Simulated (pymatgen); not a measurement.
# BaSr₂P₂O₈: X-ray and neutron lines compared

BaSr₂P₂O₈ in the trigonal space group R3̄m, with a = 5.535 Å and c = 20.424 Å (computed by DFT). The two patterns below are simulations from the same structure, for X-rays of 0.4592 Å and neutrons of 1.594 Å (without magnetic scattering). The axis Q = 4π sin θ/λ doesn’t depend on the wavelength, so lines of the same planes stand at the same place.

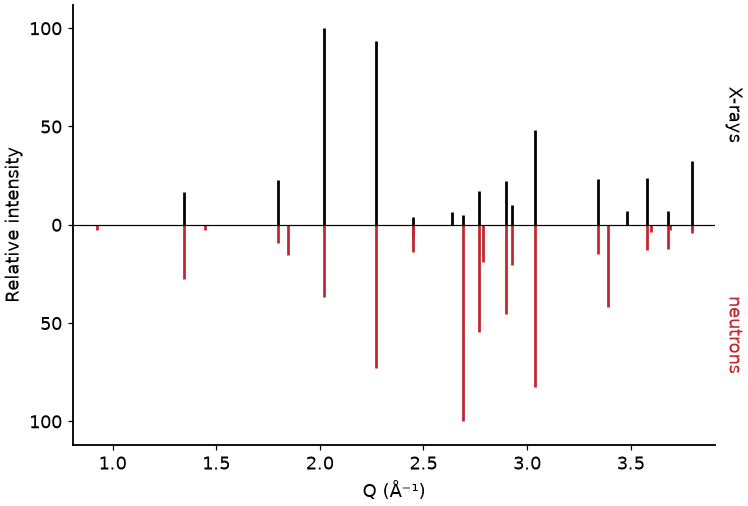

In the range that both cover, (015) (d = 3.109 Å) is the strongest line with X-rays and (202) (d = 2.333 Å) with neutrons. (202) goes from 5 % with X-rays to 100 % with neutrons. (015) goes from 100 % with X-rays to 37 % with neutrons. X-rays scatter from electrons, so Ba with 56 of them outweighs O with 8, and the atoms' scattering falls off towards high Q. Neutrons scatter from nuclei, without such a fall-off, and with scattering lengths that have nothing to do with the number of electrons: 5.1 fm for Ba, 7.0 fm for Sr, 5.1 fm for P and 5.8 fm for O. Both patterns are scaled to their strongest line in the range shown, and some weak lines are left out. The run says nothing on whether this crystal structure is the stable one.

Measured cost of the runs behind these results (pymatgen, BaSr2P2O8), all on 1 thread of Arm Neoverse N1, shared host:

| run | wall time |
| --- | --- |
| X-ray powder pattern | 5.3 s |
| neutron powder pattern | 7.8 s |
